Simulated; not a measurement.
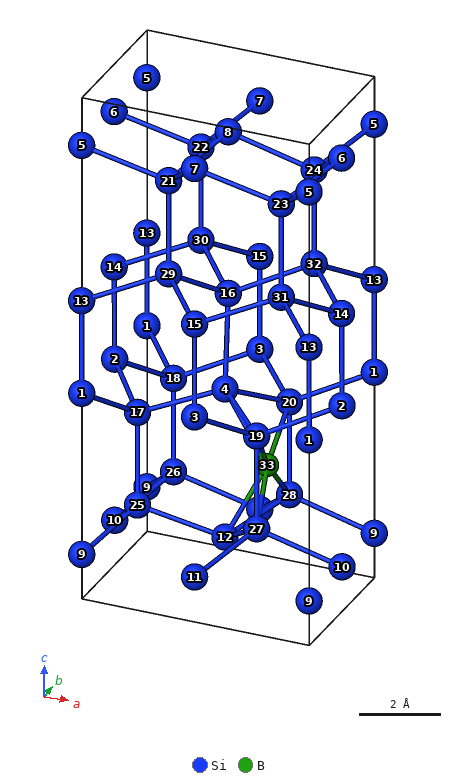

Figure 1. The input geometry (ball-and-stick view of the cell of the calculation, seen slightly off an axis; atoms are numbered from 1 in the order of the input). An atom can appear more than once, as a periodic image.

# Single-point calculation, with input and output: Si32B (charge +1) (part 1 of 2)

The run: single-point calculation of Si32B (defect cell, 33 atoms in the cell, total charge +1). Method and program: DFT PBE, scalar-relativistic, plane waves, PAW, spin-polarised.

The structure derives from an entry of the Crystallography Open Database. Figures and captions count atoms from 1; the log counts them from 0 in places.

**Input**
```yaml
crystal:
  lattice:
    - [7.5896, 0.0, 0.0]
    - [-3.7948, 6.572786, 0.0]
    - [0.0, 0.0, 12.7099]
  atoms:
    - { symbol: Si, position: [9.10812e-05, -0.0033328603, 0.4107310386] }
    - { symbol: Si, position: [9.319e-07, 0.5015354507, 0.4107242116] }
    - { symbol: Si, position: [0.4960828609, -0.0028130737, 0.4095822234] }
    - { symbol: Si, position: [0.4877882939, 0.4930142395, 0.3977076914], spin: 0.2 }
    - { symbol: Si, position: [-0.0010521194, -0.001077016, 0.9050047436] }
    - { symbol: Si, position: [-0.001085049, 0.4981028406, 0.9050257184] }
    - { symbol: Si, position: [0.4962089692, -0.0027308796, 0.9051230404] }
    - { symbol: Si, position: [0.5006243388, 0.4992673066, 0.9112280825] }
    - { symbol: Si, position: [2.39652e-05, -0.003467883, 0.0892245115] }
    - { symbol: Si, position: [0.0001047584, 0.5016620203, 0.0892298965] }
    - { symbol: Si, position: [0.496151079, -0.0027065219, 0.090297517] }
    - { symbol: Si, position: [0.4874785482, 0.49298321, 0.1020873897], spin: 0.2 }
    - { symbol: Si, position: [-0.0010579431, -0.0010563538, 0.5949009297] }
    - { symbol: Si, position: [-0.0010623145, 0.4980965969, 0.5949495281] }
    - { symbol: Si, position: [0.4961654697, -0.0028131785, 0.5947380326] }
    - { symbol: Si, position: [0.5006101863, 0.4993071219, 0.5886424399] }
    - { symbol: Si, position: [0.1514600226, 0.3248290322, 0.3423428151] }
    - { symbol: Si, position: [0.1644134112, 0.8313001042, 0.3430950502] }
    - { symbol: Si, position: [0.672696959, 0.3334904233, 0.34231182], spin: 0.2 }
    - { symbol: Si, position: [0.6727382068, 0.8374797286, 0.3424694678] }
    - { symbol: Si, position: [0.3330482461, 0.1677126767, 0.8428032346] }
    - { symbol: Si, position: [0.3331386609, 0.6635263666, 0.8429491739] }
    - { symbol: Si, position: [0.8298236508, 0.1639496053, 0.8430412032] }
    - { symbol: Si, position: [0.8308707088, 0.6645219974, 0.8433673792] }
    - { symbol: Si, position: [0.1512922457, 0.3247234862, 0.1576138967] }
    - { symbol: Si, position: [0.1644939653, 0.8313084469, 0.1569076294] }
    - { symbol: Si, position: [0.672662162, 0.3337211803, 0.1574009313], spin: 0.2 }
    - { symbol: Si, position: [0.6726752015, 0.8374479826, 0.1575096657] }
    - { symbol: Si, position: [0.3330369496, 0.1676819959, 0.6569950363] }
    - { symbol: Si, position: [0.3331001408, 0.663502458, 0.6570941114] }
    - { symbol: Si, position: [0.8297775467, 0.163939525, 0.6568483134] }
    - { symbol: Si, position: [0.8308488644, 0.6645063098, 0.6565567808] }
    - { symbol: B, position: [0.6504161709, 0.5745589165, 0.2498129464], spin: 0.2 }
magnetization:
  spin_polarized: true
total_charge: 1
basis:
  ecutwfc: 420
  fft_grid_basis: typed
kpoints:
  mp_grid: { grid: [3, 3, 1] }
hamiltonian:
  xc: pbe
  pseudopotentials: { kind: paw }
scf:
  occupations: { method: gaussian, width: 0.05 }
output:
  forces: true
  stress: false
  eigenvalues: true
  bader: true
  write_density: true
  volumetric_format: npy
  populations: true
```

Launch command:
```bash
dft run input.yaml --threads 4 --pin off --max-ram 10240MiB --backend cpu --events-out ev --progress --plain --runs-dir out
```

**Log**
```
Engine: dft, aarch64-unknown-linux-gnu
Pseudopotentials: kind: paw
Pseudopotential: Si, paw, valence charge 4, recommended cutoff 420 eV (normal), Si.paw
Pseudopotential: B, paw, valence charge 3, recommended cutoff 420 eV (normal), B.paw
Functional definition: PBE
  parameter kappa = 0.804
  parameter beta = 0.06672455060314922
  exchange = pbe_x(kappa = kappa, mu = beta*pi^2/3)
  correlation = pbe_c(beta = beta)
Crystal: 33 atoms, lattice volume = 634.031 Å³
Basis set: ecut = 420 eV, 12427 PW (Γ), exchange–correlation on 108×108×180 points (8 copies of the dense FFT grid, shifted against one another)
Bands: 99, of which v1, the nominal top of the filled ones, is band 65 counted from 1 (64 counted from 0)
Symmetry: 1 space group operations
Space group: P1 (ITA 1), of the structure as read, at distance tolerance 8.6e-5 Å
Magnetic group: BNS 1.1 (UNI 1), of the structure as read, at distance tolerance 8.6e-5 Å
k-points: 5 of 9 (time reversal used)
Non-local potential: Si, projectors of the file, l = 0: 2, l = 1: 2, l = 2: 2
Non-local potential: B, projectors of the file, l = 0: 2, l = 1: 2, l = 2: 1
PAW form: soft (Blöchl's): semilocal exchange-correlation on the pseudo side does not see the compensation charge
PAW one-centre angular grid: Si, 110 points (default); XC on 64 Gauss nodes
PAW one-centre angular grid: B, 110 points (default); XC on 64 Gauss nodes
Initial density: superposition of atomic densities (chi_scale 0.1, normalization cell)
Starting moments: Σ|m| = 1 μB on 5 of 33 sites
Initial wavefunctions: pseudopotential atomic-orbital guess
Functional: x = pbe(κ = 0.804, μ = 0.2195149727645171), c = pbe(β = 0.06672455060314922)
SCF iter   1: F=—  HF=-20507.909983 eV  |F-HF|=—  |Δ(HF+E_count)|=         —  Δρ=2.38e-2 (↑2.33e-2 ↓2.38e-2)  dr2=1.55e1  dr2_m=2.06e-2  M=0.091 μB ∫|m|=0.222 μB  β_m=0.30  ethr=3.10e-3  ⟨swp⟩=6.8  Hψ=4924  notcnv=0  defer=38
preconditioner: auto → Kerker (q_TF=auto, 2.095 Å⁻¹)  [metal: Δε(μ)=0.024 eV  Ē_g=8.087 eV  σ=0.050 eV  W_gap=0.25  n_scr=98 (ndim 8)  ℏωp=16.8 eV  f_vac=0.000  D(μ)=5.66/eV (n_scr^D=22)]
spin=Collinear: Kerker preconditioning applied to the charge; magnetization (m = ρ↑ − ρ↓) channel mixes plain (no charge-response kernel on spin).
SCF iter   2: F=—  HF=-20506.461319 eV  |F-HF|=—  |Δ(HF+E_count)|=    1.45e0  Δρ=1.80e-2 (↑1.78e-2 ↓1.80e-2)  dr2=8.77e0  dr2_m=9.51e-3  M=0.179 μB ∫|m|=0.243 μB  β_m=0.30  ethr=3.10e-3  ⟨swp⟩=2.5  Hψ=1180  notcnv=0  defer=42
preconditioner: auto → Resta (q_TF=auto, 2.095 Å⁻¹)  ε∞=5.4  [insulator: Δε(μ)=0.054 eV  Ē_g=8.055 eV  σ=0.050 eV  W_gap=0.56  n_scr=98 (ndim 8)  ℏωp=16.8 eV  f_vac=0.000  D(μ)=4.08/eV (n_scr^D=22)  ε∞_Penn≈5.4]
spin=Collinear: Resta preconditioning applied to the charge; magnetization (m = ρ↑ − ρ↓) channel mixes plain (no charge-response kernel on spin).
SCF iter   3: F=—  HF=-20504.443758 eV  |F-HF|=—  |Δ(HF+E_count)|=    2.02e0  Δρ=3.27e-3 (↑3.08e-3 ↓3.27e-3)  dr2=4.38e-1  dr2_m=4.86e-3  M=0.190 μB ∫|m|=0.232 μB  β_m=0.30  ethr=3.10e-3  ⟨swp⟩=3.2  Hψ=1321  notcnv=0  defer=42
SCF iter   4: F=—  HF=-20504.416339 eV  |F-HF|=—  |Δ(HF+E_count)|=   2.74e-2  Δρ=2.18e-3 (↑2.11e-3 ↓2.18e-3)  dr2=1.39e-1  dr2_m=2.68e-3  M=0.187 μB ∫|m|=0.218 μB  β_m=0.30  ethr=3.37e-4  ⟨swp⟩=2.3  Hψ=1010  notcnv=0  defer=260
SCF iter   5: F=—  HF=-20504.462360 eV  |F-HF|=—  |Δ(HF+E_count)|=   4.60e-2  Δρ=1.13e-3 (↑1.10e-3 ↓1.13e-3)  dr2=2.59e-2  dr2_m=1.54e-3  M=0.180 μB ∫|m|=0.209 μB  β_m=0.30  ethr=1.07e-4  ⟨swp⟩=2.2  Hψ=1374  notcnv=0  defer=260
SCF iter   6: F=—  HF=-20504.478769 eV  |F-HF|=—  |Δ(HF+E_count)|=   1.64e-2  Δρ=5.48e-4 (↑5.43e-4 ↓5.48e-4)  dr2=4.94e-3  dr2_m=8.81e-4  M=0.177 μB ∫|m|=0.205 μB  β_m=0.30  ethr=1.99e-5  ⟨swp⟩=2.2  Hψ=1309  notcnv=0  defer=260
SCF iter   7: F=—  HF=-20504.485100 eV  |F-HF|=—  |Δ(HF+E_count)|=   6.33e-3  Δρ=3.28e-4 (↑3.28e-4 ↓3.06e-4)  dr2=4.69e-4  dr2_m=5.10e-4  M=0.175 μB ∫|m|=0.202 μB  β_m=0.30  ethr=3.80e-6  ⟨swp⟩=2.0  Hψ=1372  notcnv=0  defer=260
Mixer restart at iter 7: flushing history
spin-set hold released at iteration 7 (site moments contracting): the magnetisation degrees of freedom join the quasi-Newton model from the next iteration; the mixer history was flushed
SCF iter   8: F=—  HF=-20504.485581 eV  |F-HF|=—  |Δ(HF+E_count)|=   4.81e-4  Δρ=2.47e-4 (↑2.47e-4 ↓2.35e-4)  dr2=2.21e-4  dr2_m=2.98e-4  M=0.175 μB ∫|m|=0.201 μB  β_m=0.65  ethr=3.61e-7  ⟨swp⟩=2.5  Hψ=1254  notcnv=0  defer=260
SCF iter   9: F=—  HF=-20504.486441 eV  |F-HF|=—  |Δ(HF+E_count)|=   8.60e-4  Δρ=5.24e-5 (↑4.53e-5 ↓5.24e-5)  dr2=1.32e-5  dr2_m=1.24e-5  M=0.177 μB ∫|m|=0.207 μB  β_m=0.82  ethr=1.70e-7  ⟨swp⟩=2.6  Hψ=1398  notcnv=0  defer=260
SCF iter  10: F=—  HF=-20504.486458 eV  |F-HF|=—  |Δ(HF+E_count)|=   1.70e-5  Δρ=3.14e-5 (↑3.14e-5 ↓2.47e-5)  dr2=1.12e-5  dr2_m=4.15e-6  M=0.181 μB ∫|m|=0.213 μB  β_m=0.91  ethr=1.01e-8  ⟨swp⟩=2.9  Hψ=1605  notcnv=0  defer=260
SCF iter  11: F=—  HF=-20504.486476 eV  |F-HF|=—  |Δ(HF+E_count)|=   1.72e-5  Δρ=2.60e-5 (↑1.45e-5 ↓2.60e-5)  dr2=8.99e-6  dr2_m=2.26e-6  M=0.185 μB ∫|m|=0.219 μB  β_m=0.96  ethr=8.59e-9  ⟨swp⟩=2.5  Hψ=1392  notcnv=0  defer=260
SCF iter  12: F=—  HF=-20504.486483 eV  |F-HF|=—  |Δ(HF+E_count)|=   7.43e-6  Δρ=1.62e-5 (↑7.49e-6 ↓1.62e-5)  dr2=3.03e-6  dr2_m=7.31e-7  M=0.187 μB ∫|m|=0.223 μB  β_m=0.98  ethr=6.92e-9  ⟨swp⟩=2.7  Hψ=1388  notcnv=0  defer=260
SCF iter  13: F=—  HF=-20504.486486 eV  |F-HF|=—  |Δ(HF+E_count)|=   2.93e-6  Δρ=4.21e-6 (↑3.01e-6 ↓4.21e-6)  dr2=3.72e-7  dr2_m=6.31e-8  M=0.190 μB ∫|m|=0.227 μB  β_m=0.99  ethr=2.33e-9  ⟨swp⟩=2.8  Hψ=1403  notcnv=0  defer=260
SCF iter  14: F=—  HF=-20504.486486 eV  |F-HF|=—  |Δ(HF+E_count)|=   2.40e-7  Δρ=1.15e-6 (↑4.76e-7 ↓1.15e-6)  dr2=3.15e-8  dr2_m=2.16e-9  M=0.191 μB ∫|m|=0.228 μB  β_m=0.97  ethr=7.69e-11  ⟨swp⟩=17.0  Hψ=6567  notcnv=0
SCF iter  15: F=—  HF=-20504.486486 eV  |F-HF|=—  |Δ(HF+E_count)|=   6.09e-9  Δρ=2.01e-7 (↑2.01e-7 ↓2.01e-7)  dr2=1.06e-9  dr2_m=1.49e-10  M=0.191 μB ∫|m|=0.228 μB  β_m=0.99  ethr=2.42e-11  ⟨swp⟩=3.6  Hψ=2403  notcnv=0
SCF iter  16: F=-20504.486486 eV  HF=-20504.486486 eV  |F-HF|=2.91e-11  |Δ(HF+E_count)|=  8.51e-10  Δρ=6.91e-8 (↑5.80e-8 ↓6.91e-8)  dr2=1.52e-10  dr2_m=1.39e-11  M=0.191 μB ∫|m|=0.228 μB  ethr=1.00e-12  ⟨swp⟩=3.0  Hψ=2035  notcnv=0
SCF 1 converged in 16 iterations: F = -20504.486486 eV  dr2 = 1.52e-10
  greatest PAW one-centre occupation: 0.643 electrons in one spin orbital (limit 2), on the Si atom at site 10 (counted from 0), in its partial waves of l = 0
```

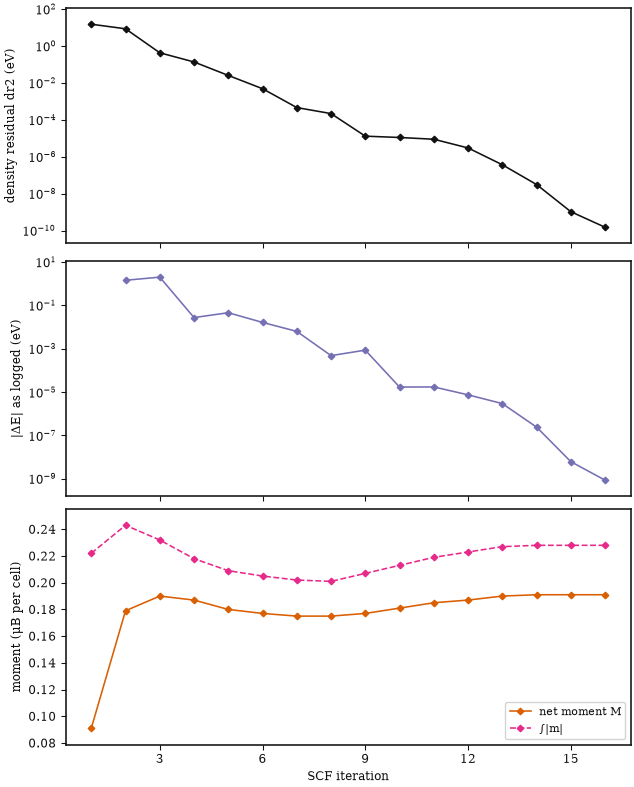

Figure 2. Convergence of the self-consistent field: density residual dr2, size of the energy change and magnetic moment against the SCF iteration. The residual falls at every step. The net moment goes from 0.1 to 0.2 μB per cell.

```
SCF converged after 16 iterations
Magnetization: 0.1908 μB (65.0954 up, 64.9046 down)
Absolute magnetization: 0.2292 μB (∫|ρ↑−ρ↓|, with the PAW one-centre terms)
Spin contamination: 0.0125 ħ² per cell (⟨S²⟩ above its minimum at these occupations)
Per-site moments (μB) at R_I (Å): [(0.001023600447593857, 0.9570851039082622), (0.001019921062285875, 0.9572537844384454), (0.010344715860301357, 0.9644448210125575), (0.0021277203180360823, 0.891989119902084), (4.503674945616126e-5, 0.9624802054506367), (4.4454033781208406e-5, 0.9625226669978976), (0.0010376993102293598, 0.9613004692722926), (-0.0006669658804047763, 0.9634842308746809), (0.001035613410714326, 0.9571257157361733), (0.0010278496590190966, 0.9571213272777065), (0.0103679351879841, 0.9646469020479139), (0.002134813478574233, 0.8916337158041606), (4.5083896209097936e-5, 0.9624767075322929), (4.4993253179167546e-5, 0.9623821956667972), (0.0010378917849115728, 0.9613442595906951), (-0.0006666509191031478, 0.9635686745398109), (0.0017378073126441595, 0.956962843778888), (0.0004236203920745275, 0.9616471777266193), (0.00258969277572274, 0.9285950091611264), (0.00258106728373714, 0.927839541256353), (0.0011709220253516086, 0.9617645781981338), (0.0011716789411380046, 0.961864118268092), (7.510183180757274e-5, 0.9613004692722926), (0.00030788739090608383, 0.9625256309138264), (0.0017449702805088741, 0.9568536846324227), (0.00042565514985261755, 0.9616192292542185), (0.002565366604760011, 0.9276904414622075), (0.002568791019608217, 0.9268594679551828), (0.0011719157570561703, 0.9617038462263874), (0.0011747077763068353, 0.9620384694348693), (7.565499846707877e-5, 0.9613442595906951), (0.0003075100263991597, 0.9626509872817492), (0.04650027155561581, 0.8916337158041606)]
Free energy (F): -20504.486486 eV
Harris-Foulkes:  -20504.486486 eV  (|F-HF|=2.91e-11)
Internal energy: -20504.480526 eV  (E = F + TS)
E sigma→0 (E₀):  -20504.483506 eV
Entropy (-TS):   -0.005961 eV (-0.181 meV/atom)
Fermi energy:    6.658876 eV
--- Per-component energies (eV) ---
  E_band       = 170.578532
  E_kinetic    = 1334.250193
  E_local      = -929.594933  (includes V_loc(G=0)·N_el)
  E_nonlocal   = 842.176738
  E_hartree    = 265.714942
  E_xc         = -1791.734106
  E_vxc        = -1525.794584  (∫ρ·V_xc dr)
  E_paw        = -16487.653495  (= ΣΔE_a)
  E_vpaw       = -81.889041  (= ΣTr[D̂ρ^β])
  E_aug_tail   = 0.000187  (compensation charges beyond the density's cutoff)
  E_ewald      = -3737.640051
  E_smearing   = -0.005961  (= −TS)
  E_closure    = 0.000000  (closes the sum)
  E_deformation_potential = 12.914780  (in the stress; not in F)
  Σ components = -20504.486486   (vs F -20504.486486, Δ=0.00e0)
```

Timing: the run behind this (33 atoms in its input) took 3 min of wall time on 4 threads of Arm Neoverse V1, with a peak memory of 1.7 GiB. The host was shared, and the program was a development build.
